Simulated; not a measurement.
# C₂H₆OSSi: single points with varied inputs, part 2 of 2

Gaussian basis; the settings change from run to run. Earlier steps stand in the parts before.

## Step 6: B3LYP5/cc-pVTZ

Contents of in.yaml:

```yaml
crystal:
  periodic: [false, false, false]
  atoms:
    - {symbol: C, position_ang: [-0.809253, 1.790250, 0.775019]}
    - {symbol: C, position_ang: [-0.289880, 0.821368, 0.029964]}
    - {symbol: S, position_ang: [-0.816980, 0.579277, -1.643511]}
    - {symbol: O, position_ang: [0.605620, -0.058427, 0.525624]}
    - {symbol: Si, position_ang: [0.706346, -1.677775, 0.145825]}
    - {symbol: H, position_ang: [-1.464467, 2.527351, 0.336091]}
    - {symbol: H, position_ang: [-0.570490, 1.849869, 1.829350]}
    - {symbol: H, position_ang: [0.414860, 0.541673, -2.184421]}
    - {symbol: H, position_ang: [1.288675, -1.888336, -1.202156]}
    - {symbol: H, position_ang: [1.625518, -2.216274, 1.173559]}
    - {symbol: H, position_ang: [-0.624450, -2.325976, 0.235156]}
basis:
  gaussian: {orbitals: cc-pVTZ}
hamiltonian: {xc: {name: B3LYP5}}
```

Launch:

```sh
> dft run in.yaml --threads 4 --pin off --events-out ev --progress --plain --max-ram 10444MiB
```

The log of the run (excerpt; [...] marks lines left out):

```text
Functional definition: B3LYP5
  name "B3LYP5"
  cite "Stephens, Devlin, Chabalowski & Frisch, J. Phys. Chem. 98, 11623 (1994) doi:10.1021/j100096a001"
  cite "Becke, Phys. Rev. A 38, 3098 (1988) doi:10.1103/PhysRevA.38.3098"
  cite "Lee, Yang & Parr, Phys. Rev. B 37, 785 (1988) doi:10.1103/PhysRevB.37.785"
  cite "Vosko, Wilk & Nusair, Can. J. Phys. 58, 1200 (1980) doi:10.1139/p80-159"
[...]
1423 factors; their error is unknown
[...]
mean field -22929.58577633 eV, -842.6467350488 hartree, gradient 8.6e-5 eV, S^2 0.000000; 0 other end points of the search recorded, 0 dependent functions left out
reference -22929.58605399 eV, -842.6467452523 hartree; 28, 28 occupied and 214, 214 virtual orbitals, 1423 factors
Total energy: -22929.58605399 eV, -842.6467452523 hartree
```

Run time: 3 s. Hardware: 4 threads of Arm Neoverse V1, shared host; peak memory 0.5 GiB.

## Step 7: revPBE0/cc-pVDZ

Options: charge -1, multiplicity 2.

in.yaml: that of step 6 with these lines changed.

```diff
@@ -15,3 +15,5 @@
 basis:
-  gaussian: {orbitals: cc-pVTZ}
-hamiltonian: {xc: {name: B3LYP5}}
+  gaussian: {orbitals: cc-pVDZ}
+total_charge: -1
+magnetization: {spin_polarized: true, initial_magnetization: 1}
+hamiltonian: {xc: {name: revPBE0}}
```

The command is unchanged.

The log of the run (excerpt; [...] marks lines left out):

```text
Functional definition: revPBE0
  name "revPBE0"
  cite "Zhang & Yang, Phys. Rev. Lett. 80, 890 (1998) doi:10.1103/PhysRevLett.80.890"
  cite "Adamo & Barone, J. Chem. Phys. 110, 6158 (1999) doi:10.1063/1.478522"
  cite "Perdew, Burke & Ernzerhof, Phys. Rev. Lett. 77, 3865 (1996) doi:10.1103/PhysRevLett.77.3865"
[...]
1027 factors; integrals over basis functions are off by at most 1.1e-3 eV
[...]
mean field -22924.62489195 eV, -842.4644259105 hartree, gradient 2.7e-5 eV, S^2 0.753945; 5 other end points of the search recorded, 0 dependent functions left out
reference -22924.62492946 eV, -842.4644272889 hartree; 29, 28 occupied and 79, 80 virtual orbitals, 1027 factors
Total energy: -22924.62492946 eV, -842.4644272889 hartree
```

It took 6.5 s on 4 threads of Arm Neoverse V1, shared host; peak memory 0.32 GiB.

⟨S²⟩ 0.754.

## Step 8: B97M-V/aug-pcseg-2

Set apart from the defaults: atoms shaken by 0.08 Å, a grid of angular degree 11, finite nuclei.

Contents of in.yaml:

```yaml
crystal:
  periodic: [false, false, false]
  atoms:
    - {symbol: C, position_ang: [-0.704271, 1.705091, 0.819925]}
    - {symbol: C, position_ang: [-0.158571, 0.836084, -0.015312]}
    - {symbol: S, position_ang: [-0.833432, 0.499266, -1.632195]}
    - {symbol: O, position_ang: [0.705514, 0.015916, 0.555465]}
    - {symbol: Si, position_ang: [0.783228, -1.685016, 0.219894]}
    - {symbol: H, position_ang: [-1.606017, 2.649096, 0.382775]}
    - {symbol: H, position_ang: [-0.560675, 1.960891, 1.906649]}
    - {symbol: H, position_ang: [0.457774, 0.584384, -2.112712]}
    - {symbol: H, position_ang: [1.200619, -1.969789, -1.188869]}
    - {symbol: H, position_ang: [1.699512, -2.248316, 1.209863]}
    - {symbol: H, position_ang: [-0.757672, -2.296051, 0.258321]}
basis:
  gaussian: {orbitals: aug-pcseg-2, final_grid: {core_spheres: 5, valence_spheres: 4, degree: 11}, nuclear_model: gaussian}
hamiltonian: {xc: {name: B97M-V}}
output: {forces: true}
```

Launched as before.

The log of the run (excerpt; [...] marks lines left out):

```text
Functional definition: B97M-V
  name "B97M-V"
  cite "Mardirossian & Head-Gordon, J. Chem. Phys. 142, 074111 (2015) doi:10.1063/1.4907719"
  cite "Becke, J. Chem. Phys. 107, 8554 (1997) doi:10.1063/1.475007"
  cite "Vydrov & Van Voorhis, J. Chem. Phys. 133, 244103 (2010) doi:10.1063/1.3521275"
  # Of w^i u^j: cxij and so on, Table III.
[...]
  gx(w, u) = cx00 + cx01*u + cx02*u^2 + (cx10 + cx11*u)*w
  gss(w, u) = css00 + css02*u^2 + css10*w + (css32*w^3 + css42*w^4)*u^2
  gos(w, u) = cos00 + cos01*u + cos03*u^3 + cos10*w + cos32*w^3*u^2
[...]
      + integral(e_c_pw_mod_opposite_spin*gos(b97_w_opposite, b97_u_opposite)) + vv10(b, c)
1629 factors; their error is unknown
[...]
mean field -22926.95356983 eV, -842.5500032438 hartree, gradient 1.4e-5 eV, S^2 0.000000; 0 other end points of the search recorded, 0 dependent functions left out
[...]
Atom 1 at    -0.158571     0.836084    -0.015312 Å, force    -1.949316     0.328568     1.309398 eV/Å
Atom 2 at    -0.833432     0.499266    -1.632195 Å, force     1.925692     0.542362     0.356787 eV/Å
Atom 3 at     0.705514     0.015916     0.555465 Å, force     1.772216    -3.003085    -0.670308 eV/Å
Atom 4 at     0.783228    -1.685016     0.219894 Å, force    -2.421391     0.789556    -0.461353 eV/Å
Atom 5 at    -1.606017     2.649096     0.382775 Å, force     2.991478    -3.300159     1.050087 eV/Å
Atom 6 at    -0.560675     1.960891     1.906649 Å, force     0.349339    -1.095117    -1.642753 eV/Å
Atom 7 at     0.457774     0.584384    -2.112712 Å, force    -0.972550    -0.258883    -0.342847 eV/Å
Atom 8 at     1.200619    -1.969789    -1.188869 Å, force     0.114132     0.109128     0.392708 eV/Å
Atom 9 at     1.699512    -2.248316     1.209863 Å, force     0.032813     0.085721     0.112872 eV/Å
Atom 10 at    -0.757672    -2.296051     0.258321 Å, force     2.022466     0.612085     0.248881 eV/Å
Dipole moment:     0.206727    -0.158156    -0.018716 e Å
```

Wall time 19 s (4 threads of Arm Neoverse V1, shared host); peak memory 1.7 GiB.

Largest force 6.480 eV/Å, dipole 1.25 D.

## Step 9: LC-wPBE/cc-pVTZ

Set apart from the defaults: charge +1, multiplicity 2, high accuracy.

Contents of in.yaml:

```yaml
crystal:
  periodic: [false, false, false]
  atoms:
    - {symbol: C, position_ang: [-0.809253, 1.790250, 0.775019]}
    - {symbol: C, position_ang: [-0.289880, 0.821368, 0.029964]}
    - {symbol: S, position_ang: [-0.816980, 0.579277, -1.643511]}
    - {symbol: O, position_ang: [0.605620, -0.058427, 0.525624]}
    - {symbol: Si, position_ang: [0.706346, -1.677775, 0.145825]}
    - {symbol: H, position_ang: [-1.464467, 2.527351, 0.336091]}
    - {symbol: H, position_ang: [-0.570490, 1.849869, 1.829350]}
    - {symbol: H, position_ang: [0.414860, 0.541673, -2.184421]}
    - {symbol: H, position_ang: [1.288675, -1.888336, -1.202156]}
    - {symbol: H, position_ang: [1.625518, -2.216274, 1.173559]}
    - {symbol: H, position_ang: [-0.624450, -2.325976, 0.235156]}
basis:
  gaussian: {orbitals: cc-pVTZ}
total_charge: 1
magnetization: {spin_polarized: true, initial_magnetization: 1}
hamiltonian: {xc: {name: LC-wPBE}}
accuracy: high
```

Launched as before.

The log of the run (excerpt; [...] marks lines left out):

```text
Functional definition: LC-wPBE
  name "LC-wPBE"
  cite "Vydrov & Scuseria, J. Chem. Phys. 125, 234109 (2006) doi:10.1063/1.2409292"
  cite "Heyd & Scuseria, J. Chem. Phys. 120, 7274 (2004) doi:10.1063/1.1668634"
  cite "Ernzerhof & Perdew, J. Chem. Phys. 109, 3313 (1998) doi:10.1063/1.476928"
  cite "Perdew, Burke & Ernzerhof, Phys. Rev. Lett. 77, 3865 (1996) doi:10.1103/PhysRevLett.77.3865"
  parent pbe
[...]
4344 factors; integrals over basis functions are off by at most 4.0e-9 eV
827 factors; integrals over basis functions are off by at most 2.1e-9 eV
[...]
mean field -22916.62649857 eV, -842.1704903752 hartree, gradient 6.9e-8 eV, S^2 0.766680; 2 other end points of the search recorded, 0 dependent functions left out
reference -22916.62649857 eV, -842.1704903752 hartree; 28, 27 occupied and 214, 215 virtual orbitals, 4344 factors
Total energy: -22916.62649857 eV, -842.1704903752 hartree
```

It took 29 s on 4 threads of Arm Neoverse V1, shared host; peak memory 2.1 GiB.

⟨S²⟩ 0.767.

## Step 10: PBE/cc-pVTZ

Set apart from the defaults: density fitting with def2-universal-jkfit, high accuracy, the search for lower states set to light.

in.yaml: that of step 9 with these lines changed.

```diff
@@ -15,6 +15,5 @@
 basis:
-  gaussian: {orbitals: cc-pVTZ}
-total_charge: 1
-magnetization: {spin_polarized: true, initial_magnetization: 1}
-hamiltonian: {xc: {name: LC-wPBE}}
+  gaussian: {orbitals: cc-pVTZ, fitting: {mean_field: def2-universal-jkfit}}
+hamiltonian: {xc: {name: PBE}}
 accuracy: high
+scf: {lower_state_search: light}
```

Launched as before.

The log of the run:

```text
Functional definition: PBE
  name "PBE"
  cite "Perdew, Burke & Ernzerhof, Phys. Rev. Lett. 77, 3865 (1996) doi:10.1103/PhysRevLett.77.3865"
  parent pbe
  parameter kappa = 0.804
  parameter beta = 0.06672455060314922
  exchange = pbe_x(kappa = kappa, mu = beta*pi^2/3)
  correlation = pbe_c(beta = beta)
591 factors; integrals over basis functions are off by at most 1.1e0 eV
mean field evaluation 1: about -22909.2550 eV, gradient 7.1e1 eV
mean field evaluation 2: about -22848.7255 eV, gradient 1.6e2 eV
mean field evaluation 4: about -22918.6529 eV, gradient 2.6e1 eV
mean field evaluation 8: about -22920.1714 eV, gradient 2.4e-1 eV
mean field evaluation 16: about -22920.1660 eV, gradient 7.2e-5 eV
mean field -22920.16595093 eV, -842.3005628504 hartree, gradient 8.5e-8 eV, S^2 0.000000; 0 other end points of the search recorded, 0 dependent functions left out
reference -22920.16595508 eV, -842.3005630028 hartree; 28, 28 occupied and 214, 214 virtual orbitals, 591 factors
Total energy: -22920.16595508 eV, -842.3005630028 hartree
```

Run time: 4.2 s. Hardware: 4 threads of Arm Neoverse V1, shared host; peak memory 0.35 GiB.

## Step 11: All runs side by side

```tsv
level	charge	multiplicity	geometry	functions	energy (eV)	time
LC-wPBE/aug-cc-pVTZ	0	1	shaken	376	-22923.662	10 s
PBE0-DH/def2-TZVPD	-1	2	relaxed	257	-22920.262	2.7 min
B3LYP5/def2-SVPD	0	1	relaxed	162	-22918.503	3.5 s
B97M-V/cc-pVDZ	0	3	shaken	108	-22922.514	56 s
B3LYP5/cc-pVTZ	0	1	relaxed	242	-22929.586	3 s
revPBE0/cc-pVDZ	-1	2	relaxed	108	-22924.625	6.5 s
B97M-V/aug-pcseg-2	0	1	shaken	376	-22926.954	19 s
LC-wPBE/cc-pVTZ	1	2	relaxed	242	-22916.626	29 s
PBE/cc-pVTZ	0	1	relaxed	242	-22920.166	4.2 s
```

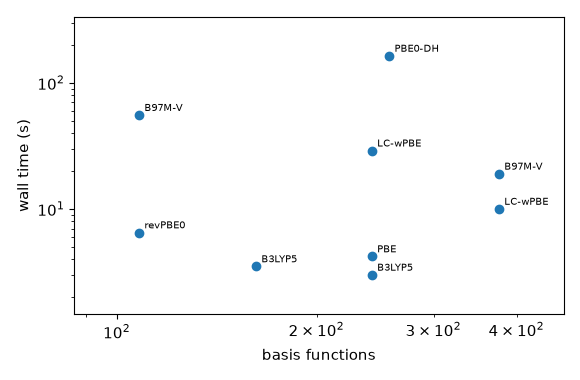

Wall time against the number of basis functions (shared host).

## Step 12: Outcome

This closing draws on all 2 parts.

```
                                         quantity                        value
                                             runs                            9
                                         quickest          B3LYP5/cc-pVTZ, 3 s
                                          slowest  PBE0-DH/def2-TZVPD, 2.7 min
spread of total energies, same state and geometry                      11.1 eV
```

Run time spans a factor of 54, from B3LYP5/cc-pVTZ to PBE0-DH/def2-TZVPD. The jobs differ in tasks and options as well as level. Total energies at one charge and spin differ by 11 eV between levels, so only differences within one level mean anything. At the PBE0-D4/def2-TZVP geometry and in the same state, the sound runs without point charges leave forces up to 1.07 eV/Å (B3LYP5/def2-SVPD), against 11.0 eV/Å where the atoms were moved.
